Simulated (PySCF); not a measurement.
# 2-formyl-1-fluorobenzene: NMR shifts in gas and solvents

Aim: compute the NMR shifts of 2-formyl-1-fluorobenzene (`O=Cc1ccccc1F`), and see what a dielectric continuum does where one was used.

Computed with PySCF 2.14.0, with density-fitted response routines of our own, on a single molecule, in the gas phase or a continuum. Atoms count from 0, in the outputs and in this text.

**What was measured.**

From G. Saielli, R. Bini, A. Bagno, Computational 19F NMR. 2. Organic compounds, RSC Adv. 2014, ESI (exp. from Berger-Braun-Kalinowski 1994 and Everett 1995): ¹⁹F shift of F8 against CFCl3 (phase not stated) -122.4 ppm.

The results are compared with them further down.

## Step 1: The molecule as given

14 atoms, charge 0, multiplicity 1; geometry from: GFN2-xTB. The atoms were then displaced at random by about 0.01 Å, so the start is not that level's minimum.

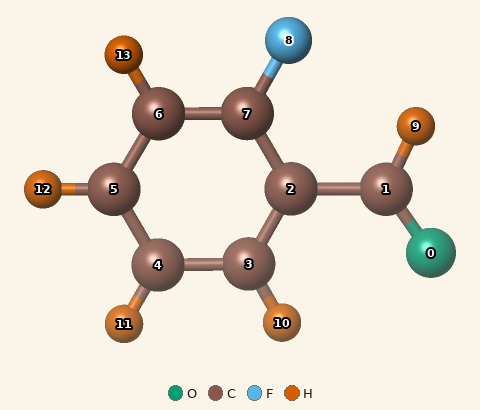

As it starts; oxygen teal, carbon brown, fluorine blue, hydrogen orange, atoms numbered.

## Step 2: Relaxing the molecule at PBE0-D3(BJ)/def2-TZVP

The job: settings as JSON, then the geometry in Å.

```
{"job": {"xc": "PBE0", "basis": "def2-TZVP", "d3": "d3bj", "grid": 2, "shake": 0.01, "kind": "geom"}, "charge": 0, "multiplicity": 1}
O      2.882450    -1.356060     0.452570
C      2.315800    -0.313070     0.110640
C      0.843740    -0.123830     0.033680
C      0.034880    -1.164400     0.376360
C     -1.369880    -1.007420     0.307880
C     -1.905430     0.220370    -0.085120
C     -1.060230     1.267390    -0.423030
C      0.314270     1.095420    -0.362030
F      1.099490     2.123180    -0.670340
H      2.902730     0.582230    -0.163420
H      0.434220    -2.105420     0.697180
H     -2.016870    -1.815150     0.588950
H     -3.000080     0.356440    -0.141160
H     -1.482260     2.225250    -0.729920
```

On the command line:

```
$ OMP_NUM_THREADS=2 python probes_run.py task.json out
```

The driver reads the jobs from task.json and runs them one after another.

What it wrote:

```text
step   0  E = -444.49159834  max force = 0.056290
step   1  E = -444.49503741  max force = 0.012569
step   2  E = -444.49113305  max force = 0.024636
step   3  E = -444.49552336  max force = 0.015587
step   4  E = -444.49469167  max force = 0.020625
step   5  E = -444.49587338  max force = 0.015553
step   6  E = -444.49610947  max force = 0.007267
step   7  E = -444.49668216  max force = 0.002436
step   8  E = -444.49664558  max force = 0.003003
step   9  E = -444.49678341  max force = 0.001104
step  10  E = -444.49677610  max force = 0.002216
step  11  E = -444.49681103  max force = 0.000277
step  12  E = -444.49681940  max force = 0.000157
optimisation converged
```

It took 17 min on 2 threads of Intel Xeon at 2.50GHz, shared host; peak memory 1.9 GiB.

Relaxation path: (the energy doesn't fall at every step)

```csv
step,energy from step 0 (eV),largest force component (eV/Å)
0,0.0000,2.8945
1,-0.0936,0.6463
2,0.0127,1.2668
3,-0.1068,0.8015
4,-0.0842,1.0606
5,-0.1163,0.7998
6,-0.1228,0.3737
7,-0.1383,0.1253
8,-0.1373,0.1544
9,-0.1411,0.0568
10,-0.1409,0.1140
11,-0.1418,0.0142
12,-0.1421,0.0081
```

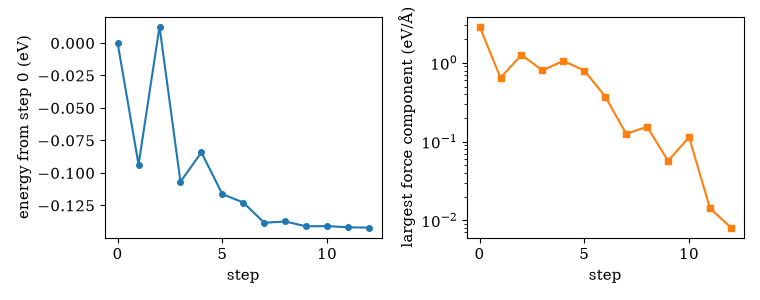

Energy and force, step by step.

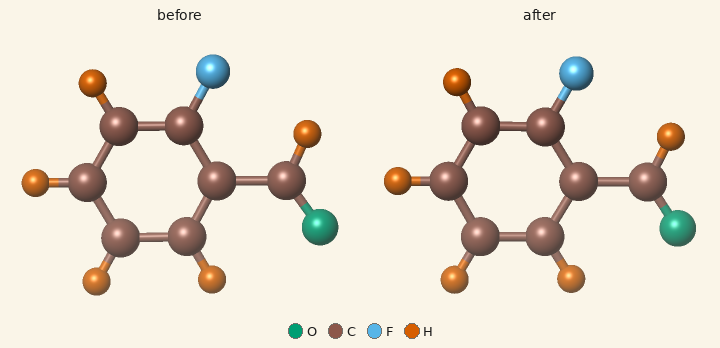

The geometry before (left) and after (right).

Distances of close pairs at the start and the end, largest changes first:

| bond | before (Å) | after (Å) | change (Å) |
| --- | --- | --- | --- |
| C3–C4 | 1.415 | 1.380 | -0.035 |
| C2–C3 | 1.362 | 1.395 | +0.034 |
| O0–C1 | 1.235 | 1.206 | -0.030 |
| C5–H12 | 1.104 | 1.084 | -0.021 |
| C3–H10 | 1.071 | 1.084 | +0.012 |
| C1–C2 | 1.486 | 1.475 | -0.011 |
| C4–H11 | 1.072 | 1.083 | +0.011 |
| C6–H13 | 1.091 | 1.083 | -0.008 |

The next job starts from the end point, and lists it.

```
                         at the end point                value
  point group (found at 0.08 Å tolerance)                   Cs
rotational constants (GHz, main isotopes)  2.588, 1.577, 0.980
                        dipole moment (D)                 3.45
```

## Step 3: NMR shieldings: PBE0/pcSseg-2

The job: settings as JSON, then the geometry in Å.

```
{"job": {"kind": "nmr", "xc": "PBE0", "basis": "pcSseg-2"}, "charge": 0, "multiplicity": 1}
O      2.804852    -1.464004     0.266832
C      2.312668    -0.391750     0.019213
C      0.856980    -0.151111     0.007369
C     -0.029721    -1.183422     0.315879
C     -1.393341    -0.971023     0.310060
C     -1.893190     0.287926    -0.008160
C     -1.036915     1.331474    -0.318835
C      0.323214     1.093855    -0.305066
F      1.147397     2.103085    -0.605587
H      2.945477     0.483004    -0.215434
H      0.394290    -2.150926     0.558368
H     -2.072351    -1.779232     0.551763
H     -2.963087     0.460346    -0.014755
H     -1.403267     2.318783    -0.569915
```

Level: GIAO PBE0/pcSseg-2 NMR shielding, non-relativistic, gas phase.

What it wrote:

```text
coarse grid: 12880 points
cycle   1  E = -444.3285483211  dE =  1.739e+00  |g| = 8.960e-01  |ddm| = 3.272e+00
cycle   2  E = -443.8174352718  dE =  5.111e-01  |g| = 1.832e+00  |ddm| = 4.042e+00
cycle   3  E = -444.4752476384  dE = -6.578e-01  |g| = 2.077e-01  |ddm| = 3.419e+00
cycle   4  E = -444.4832192982  dE = -7.972e-03  |g| = 8.459e-02  |ddm| = 2.491e-01
cycle   5  E = -444.4843674990  dE = -1.148e-03  |g| = 1.995e-02  |ddm| = 7.347e-02
cycle   6  E = -444.4844402651  dE = -7.277e-05  |g| = 7.724e-03  |ddm| = 1.887e-02
cycle   7  E = -444.4844519919  dE = -1.173e-05  |g| = 1.971e-03  |ddm| = 6.929e-03
cycle   8  E = -444.4844528021  dE = -8.102e-07  |g| = 8.604e-04  |ddm| = 2.990e-03
final grid: 128128 points
cycle   9  E = -444.4820398023  dE = -9.185e-05  |g| = 1.058e-02  |ddm| = 7.870e-02
cycle  10  E = -444.4819860855  dE =  5.372e-05  |g| = 1.983e-02  |ddm| = 2.272e-02
cycle  11  E = -444.4820627981  dE = -7.671e-05  |g| = 2.354e-03  |ddm| = 1.682e-02
cycle  12  E = -444.4820638967  dE = -1.099e-06  |g| = 5.371e-04  |ddm| = 2.802e-03
cycle  13  E = -444.4820639466  dE = -4.993e-08  |g| = 2.432e-04  |ddm| = 6.076e-04
cycle  14  E = -444.4820639592  dE = -1.256e-08  |g| = 5.194e-05  |ddm| = 2.637e-04
cycle  15  E = -444.4820639597  dE = -5.602e-10  |g| = 2.235e-05  |ddm| = 5.221e-05
converged SCF energy = -444.4820639597

GIAO shielding tensors (ppm)
atom      isotropic    diamagn.    paramagn.     s11        s22        s33       span
  0 O     -329.388     396.045    -725.433   -992.661   -417.482    421.978   1414.640
  1 C      -10.480     245.200    -255.680   -101.634    -30.665    100.860    202.494
  2 C       53.097     258.385    -205.288    -13.593     13.781    159.103    172.696
  3 C       46.483     254.915    -208.432    -60.009     15.331    184.126    244.135
  4 C       53.253     254.226    -200.973    -56.993     38.736    178.016    235.010
  5 C       39.487     252.026    -212.539    -74.769     20.451    172.780    247.549
  6 C       61.292     255.950    -194.658    -27.975     45.738    166.113    194.088
  7 C        6.527     253.803    -247.275    -73.650     13.264     79.967    153.617
  8 F      303.158     468.563    -165.405    207.661    280.747    421.066    213.405
  9 H       20.607      28.236      -7.629     17.048     20.840     23.932      6.885
 10 H       23.028      32.503      -9.475     19.326     22.917     26.842      7.516
 11 H       23.982      30.747      -6.765     20.694     24.016     27.235      6.541
 12 H       23.640      29.546      -5.906     20.634     23.116     27.170      6.537
 13 H       24.103      31.073      -6.970     21.117     23.699     27.491      6.375
```

It took 2.6 min on 2 threads of Intel Xeon at 2.50GHz, shared host; peak memory 2.3 GiB.

Shifts follow as δ = σ(reference) − σ, with reference shieldings (ppm) from runs at the same level and on the same kind of geometry: ¹H TMS 31.52, ¹³C TMS 186.0, ¹⁹F CFCl3 174.3, ¹⁷O H2O 329.5. The references are single molecules in the gas phase, so shifts against H2O, NH3, PH3, H3PO4 or CFCl3 are not on the usual liquid scales and can be off by tens of ppm.

```
atoms                              environment  σ (ppm)  δ (ppm)  measured
   C1                 aldehyde carbonyl carbon    -10.5    196.5         –
   C7         aromatic carbon bearing fluorine      6.5    179.5         –
   C5                              aromatic CH     39.5    146.5         –
   C3                              aromatic CH     46.5    139.6         –
   C2              substituted aromatic carbon     53.1    132.9         –
   C4                              aromatic CH     53.3    132.8         –
   C6                              aromatic CH     61.3    124.7         –
   H9  hydrogen on an aldehyde carbonyl carbon    20.61    10.92         –
  H10               hydrogen on an aromatic CH    23.03     8.49         –
  H12               hydrogen on an aromatic CH    23.64     7.88         –
  H11               hydrogen on an aromatic CH    23.98     7.54         –
  H13               hydrogen on an aromatic CH    24.10     7.42         –
   O0                          aldehyde oxygen   -329.4    658.9         –
   F8                            aryl fluorine    303.2   -128.8    -122.4
```

Measured values: G. Saielli, R. Bini, A. Bagno, Computational 19F NMR. 2. Organic compounds, RSC Adv. 2014, ESI (exp. from Berger-Braun-Kalinowski 1994 and Everett 1995), against CFCl3.

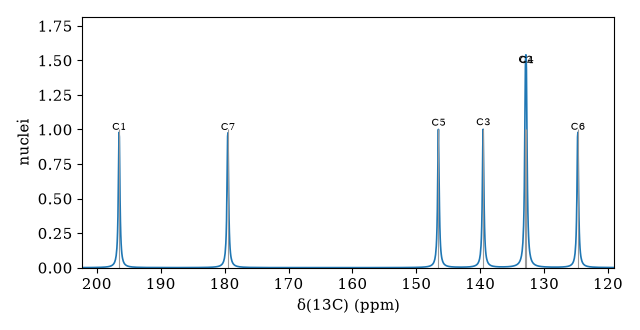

¹³C lines at the computed shifts, without couplings. Lines are broadened to a width of 0.29 ppm (Lorentzian).

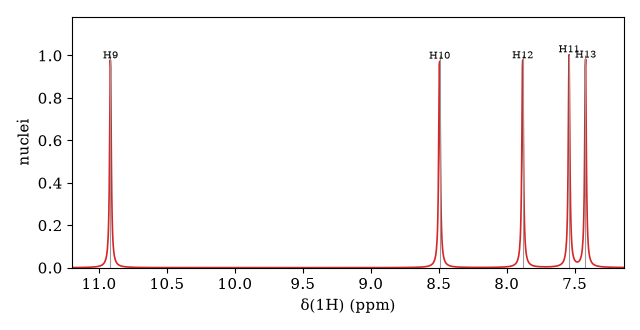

¹H lines at the computed shifts, without couplings. Lines are broadened to a width of 0.01 ppm (Lorentzian).

The run also stored atomic charges by several schemes (e):

```csv
atoms,Mulliken,IAO,Hirshfeld,ESP fit
O0,-0.38,-0.40,-0.23,-0.45
C1,0.29,0.25,0.11,0.37
C2,-0.05,-0.11,-0.04,-0.03
C3,-0.05,-0.11,-0.03,-0.09
C4,-0.01,-0.16,-0.05,-0.23
C5,0.05,-0.12,-0.03,-0.07
C6,-0.11,-0.20,-0.06,-0.27
C7,0.37,0.32,0.10,0.27
F8,-0.27,-0.27,-0.07,-0.19
```

Hirshfeld charges:

O0 -0.23; C1 0.11; C2 -0.04; C3 -0.03; C4 -0.05; C5 -0.03; C6 -0.06; C7 0.10; F8 -0.07; H9 0.04; H10 0.06; H11 0.06; H12 0.06; H13 0.06

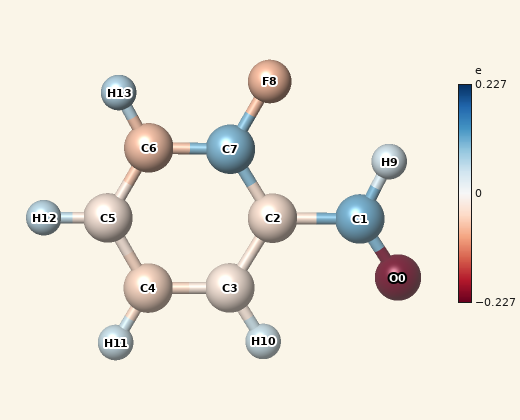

Hirshfeld charges, as colours on the atoms.

Mayer bond orders: O0–C1 1.94, C1–C2 1.04, C2–C3 1.29, C3–C4 1.47, C4–C5 1.37, C5–C6 1.37, C6–C7 1.49, C7–F8 0.80, C7–C2 1.45.

Ring of atoms C2, C3, C4, C5, C6, C7: NICS(0) -9.5, NICS(1) -9.7, NICS(1)zz -26.3 ppm (means of both faces).

## Step 4: Nuclear shieldings: KT3/pcSseg-2

Same as in step 3 but for these lines:

```diff
@@ -1,2 +1,2 @@
-{"job": {"kind": "nmr", "xc": "PBE0", "basis": "pcSseg-2"}, "charge": 0, "multiplicity": 1}
+{"job": {"kind": "nmr", "xc": "KT3", "basis": "pcSseg-2", "pop": false}, "charge": 0, "multiplicity": 1}
 O      2.804852    -1.464004     0.266832
```

With the program's defaults for keys left out, this is: GIAO KT3/pcSseg-2 NMR shielding, non-relativistic, gas phase.

What it wrote:

```text
coarse grid: 12880 points
cycle   1  E = -451.3670501577  dE =  1.508e+00  |g| = 1.082e+00  |ddm| = 4.154e+00
cycle   2  E = -448.4963343397  dE =  2.871e+00  |g| = 3.007e+00  |ddm| = 5.795e+00
cycle   3  E = -451.2160822828  dE = -2.720e+00  |g| = 1.106e+00  |ddm| = 5.540e+00
cycle   4  E = -451.5785856013  dE = -3.625e-01  |g| = 2.195e-01  |ddm| = 1.082e+00
cycle   5  E = -451.5640279029  dE =  1.456e-02  |g| = 3.080e-01  |ddm| = 4.412e-01
cycle   6  E = -451.5901242358  dE = -2.610e-02  |g| = 6.659e-02  |ddm| = 3.320e-01
cycle   7  E = -451.5911894421  dE = -1.065e-03  |g| = 2.386e-02  |ddm| = 6.929e-02
cycle   8  E = -451.5913157071  dE = -1.263e-04  |g| = 8.904e-03  |ddm| = 2.575e-02
cycle   9  E = -451.5913322187  dE = -1.651e-05  |g| = 3.797e-03  |ddm| = 1.187e-02
cycle  10  E = -451.5913357336  dE = -3.515e-06  |g| = 1.594e-03  |ddm| = 4.335e-03
final grid: 128128 points
cycle  11  E = -451.6026353288  dE = -4.901e-04  |g| = 2.362e-02  |ddm| = 5.085e-01
cycle  12  E = -451.6022915679  dE =  3.438e-04  |g| = 4.921e-02  |ddm| = 7.704e-02
cycle  13  E = -451.6027069912  dE = -4.154e-04  |g| = 8.216e-03  |ddm| = 6.019e-02
cycle  14  E = -451.6027211340  dE = -1.414e-05  |g| = 1.454e-03  |ddm| = 9.100e-03
cycle  15  E = -451.6027213999  dE = -2.659e-07  |g| = 7.037e-04  |ddm| = 1.682e-03
cycle  16  E = -451.6027215163  dE = -1.164e-07  |g| = 2.236e-04  |ddm| = 6.892e-04
cycle  17  E = -451.6027215269  dE = -1.055e-08  |g| = 8.429e-05  |ddm| = 2.235e-04
cycle  18  E = -451.6027215291  dE = -2.207e-09  |g| = 1.151e-05  |ddm| = 1.051e-04
cycle  19  E = -451.6027215291  dE = -2.694e-11  |g| = 6.494e-06  |ddm| = 2.046e-05
converged SCF energy = -451.6027215291

GIAO shielding tensors (ppm)
atom      isotropic    diamagn.    paramagn.     s11        s22        s33       span
  0 O     -267.516     395.993    -663.509   -851.736   -359.401    408.590   1260.325
  1 C        2.904     243.501    -240.598    -79.947     -7.653     96.312    176.259
  2 C       60.539     267.464    -206.925      2.463     23.494    155.659    153.196
  3 C       56.424     258.894    -202.470    -39.975     30.346    178.902    218.878
  4 C       61.385     258.227    -196.842    -38.774     50.953    171.976    210.750
  5 C       49.241     256.020    -206.779    -54.091     35.459    166.355    220.447
  6 C       68.959     258.873    -189.914    -11.866     57.388    161.356    173.222
  7 C       13.990     257.370    -243.380    -51.280     16.574     76.676    127.956
  8 F      288.094     469.945    -181.851    192.138    269.703    402.441    210.303
  9 H       20.816      27.435      -6.619     17.132     21.577     23.738      6.605
 10 H       23.478      31.886      -8.408     19.949     23.605     26.879      6.929
 11 H       24.389      29.606      -5.217     21.281     24.660     27.226      5.945
 12 H       24.066      28.174      -4.108     21.147     23.862     27.189      6.042
 13 H       24.508      29.933      -5.424     21.752     24.290     27.483      5.730
```

Wall time 3.3 min (2 threads of Intel Xeon at 2.50GHz, shared host); peak memory 1.9 GiB.

This run: δ C1 180.3, C7 169.2, C5 134.0, C3 126.8, H9 10.81, H10 8.15 ppm.

## Step 5: NMR shieldings: wB97X-D/pcSseg-2

Same as in step 4 but for these lines:

```diff
@@ -1,2 +1,2 @@
-{"job": {"kind": "nmr", "xc": "KT3", "basis": "pcSseg-2", "pop": false}, "charge": 0, "multiplicity": 1}
+{"job": {"kind": "nmr", "xc": "wB97X-D", "basis": "pcSseg-2", "pop": false}, "charge": 0, "multiplicity": 1}
 O      2.804852    -1.464004     0.266832
```

With the program's defaults for keys left out, this is: GIAO wB97X-D/pcSseg-2 NMR shielding, non-relativistic, gas phase.

What it wrote:

```text
coarse grid: 12880 points
cycle   1  E = -444.6355089869  dE =  2.075e+00  |g| = 9.763e-01  |ddm| = 3.183e+00
cycle   2  E = -444.4079672284  dE =  2.275e-01  |g| = 1.529e+00  |ddm| = 2.584e+00
cycle   3  E = -444.8219792359  dE = -4.140e-01  |g| = 1.091e-01  |ddm| = 1.854e+00
cycle   4  E = -444.8237870138  dE = -1.808e-03  |g| = 6.882e-02  |ddm| = 1.175e-01
cycle   5  E = -444.8245764584  dE = -7.894e-04  |g| = 1.457e-02  |ddm| = 6.291e-02
cycle   6  E = -444.8246273856  dE = -5.093e-05  |g| = 5.716e-03  |ddm| = 1.961e-02
cycle   7  E = -444.8246377177  dE = -1.033e-05  |g| = 1.529e-03  |ddm| = 9.912e-03
cycle   8  E = -444.8246394690  dE = -1.751e-06  |g| = 5.621e-04  |ddm| = 5.212e-03
final grid: 128128 points
cycle   9  E = -444.8256680299  dE = -2.506e-04  |g| = 8.804e-03  |ddm| = 8.856e-02
cycle  10  E = -444.8256665970  dE =  1.433e-06  |g| = 9.860e-03  |ddm| = 1.654e-02
cycle  11  E = -444.8256810439  dE = -1.445e-05  |g| = 7.620e-04  |ddm| = 6.466e-03
cycle  12  E = -444.8256811133  dE = -6.944e-08  |g| = 5.347e-04  |ddm| = 1.593e-03
cycle  13  E = -444.8256811707  dE = -5.741e-08  |g| = 1.708e-04  |ddm| = 4.191e-04
cycle  14  E = -444.8256811763  dE = -5.550e-09  |g| = 3.707e-05  |ddm| = 2.308e-04
cycle  15  E = -444.8256811772  dE = -9.219e-10  |g| = 1.715e-05  |ddm| = 1.182e-04
converged SCF energy = -444.8256811772

GIAO shielding tensors (ppm)
atom      isotropic    diamagn.    paramagn.     s11        s22        s33       span
  0 O     -329.774     396.214    -725.987   -989.546   -422.831    423.056   1412.601
  1 C      -12.391     244.466    -256.857   -104.758    -33.678    101.263    206.021
  2 C       51.756     257.210    -205.454    -17.081     13.855    158.493    175.574
  3 C       44.544     252.641    -208.096    -64.383     13.962    184.053    248.437
  4 C       52.310     252.395    -200.085    -60.117     38.512    178.536    238.653
  5 C       37.966     250.503    -212.537    -79.172     19.510    173.559    252.731
  6 C       60.260     253.780    -193.520    -30.760     45.227    166.312    197.072
  7 C        5.275     253.288    -248.013    -78.462     14.041     80.245    158.707
  8 F      309.554     469.015    -159.460    217.519    288.801    422.343    204.825
  9 H       20.799      28.191      -7.392     17.274     20.936     24.186      6.911
 10 H       23.076      32.470      -9.394     19.359     22.918     26.950      7.591
 11 H       24.084      30.981      -6.897     20.795     24.115     27.341      6.547
 12 H       23.721      29.821      -6.099     20.764     23.156     27.243      6.480
 13 H       24.192      31.124      -6.932     21.162     23.811     27.603      6.441
```

Run time: 2.6 min. Hardware: 2 threads of Intel Xeon at 2.50GHz, shared host; peak memory 2.6 GiB.

In short: δ C1 198.7, C7 181.0, C5 148.3, C3 141.7, H9 10.84, H10 8.56 ppm.

## Step 6: NMR shieldings: B97-2/pcSseg-2

Same as in step 5 but for these lines:

```diff
@@ -1,2 +1,2 @@
-{"job": {"kind": "nmr", "xc": "wB97X-D", "basis": "pcSseg-2", "pop": false}, "charge": 0, "multiplicity": 1}
+{"job": {"kind": "nmr", "xc": "B97-2", "basis": "pcSseg-2", "pop": false}, "charge": 0, "multiplicity": 1}
 O      2.804852    -1.464004     0.266832
```

Level: GIAO B97-2/pcSseg-2 NMR shielding, non-relativistic, gas phase.

What it wrote:

```text
coarse grid: 12880 points
cycle   1  E = -444.6588283068  dE =  1.691e+00  |g| = 9.351e-01  |ddm| = 3.261e+00
cycle   2  E = -444.0565580043  dE =  6.023e-01  |g| = 1.949e+00  |ddm| = 4.583e+00
cycle   3  E = -444.8147293354  dE = -7.582e-01  |g| = 2.362e-01  |ddm| = 3.959e+00
cycle   4  E = -444.8253051936  dE = -1.058e-02  |g| = 9.430e-02  |ddm| = 2.977e-01
cycle   5  E = -444.8267143278  dE = -1.409e-03  |g| = 2.259e-02  |ddm| = 8.476e-02
cycle   6  E = -444.8268051322  dE = -9.080e-05  |g| = 8.497e-03  |ddm| = 2.071e-02
cycle   7  E = -444.8268189917  dE = -1.386e-05  |g| = 2.077e-03  |ddm| = 7.565e-03
cycle   8  E = -444.8268198926  dE = -9.009e-07  |g| = 9.183e-04  |ddm| = 3.169e-03
final grid: 128128 points
cycle   9  E = -444.8222136974  dE = -1.252e-04  |g| = 7.130e-03  |ddm| = 1.185e-01
cycle  10  E = -444.8222017400  dE =  1.196e-05  |g| = 1.096e-02  |ddm| = 1.556e-02
cycle  11  E = -444.8222211147  dE = -1.937e-05  |g| = 1.767e-03  |ddm| = 9.948e-03
cycle  12  E = -444.8222216550  dE = -5.403e-07  |g| = 4.980e-04  |ddm| = 2.002e-03
cycle  13  E = -444.8222216867  dE = -3.170e-08  |g| = 2.175e-04  |ddm| = 4.378e-04
cycle  14  E = -444.8222216981  dE = -1.136e-08  |g| = 3.677e-05  |ddm| = 1.993e-04
cycle  15  E = -444.8222216984  dE = -3.223e-10  |g| = 1.329e-05  |ddm| = 4.764e-05
converged SCF energy = -444.8222216984

GIAO shielding tensors (ppm)
atom      isotropic    diamagn.    paramagn.     s11        s22        s33       span
  0 O     -309.266     396.447    -705.713   -945.967   -400.469    418.638   1364.604
  1 C       -6.975     245.839    -252.813    -96.759    -24.232    100.066    196.825
  2 C       55.164     259.263    -204.099     -9.685     16.499    158.678    168.363
  3 C       48.582     255.223    -206.641    -55.608     18.844    182.508    238.116
  4 C       55.428     254.581    -199.153    -52.262     41.864    176.681    228.943
  5 C       41.947     252.275    -210.328    -69.702     24.050    171.492    241.194
  6 C       63.316     256.048    -192.732    -23.890     48.471    165.367    189.256
  7 C        8.775     254.391    -245.617    -68.570     15.109     79.786    148.356
  8 F      303.588     469.258    -165.669    209.058    282.341    419.365    210.307
  9 H       20.793      28.148      -7.355     17.240     21.099     24.040      6.801
 10 H       23.204      32.649      -9.445     19.529     23.119     26.965      7.437
 11 H       24.165      30.829      -6.664     20.908     24.255     27.332      6.424
 12 H       23.824      29.541      -5.717     20.839     23.366     27.266      6.427
 13 H       24.287      31.104      -6.817     21.310     23.941     27.610      6.300
```

It took 2.5 min on 2 threads of Intel Xeon at 2.50GHz, shared host; peak memory 2.6 GiB.

Key values: δ C1 192.4, C7 176.6, C5 143.4, C3 136.8, H9 10.84, H10 8.43 ppm.

[end of part 1 of 2]
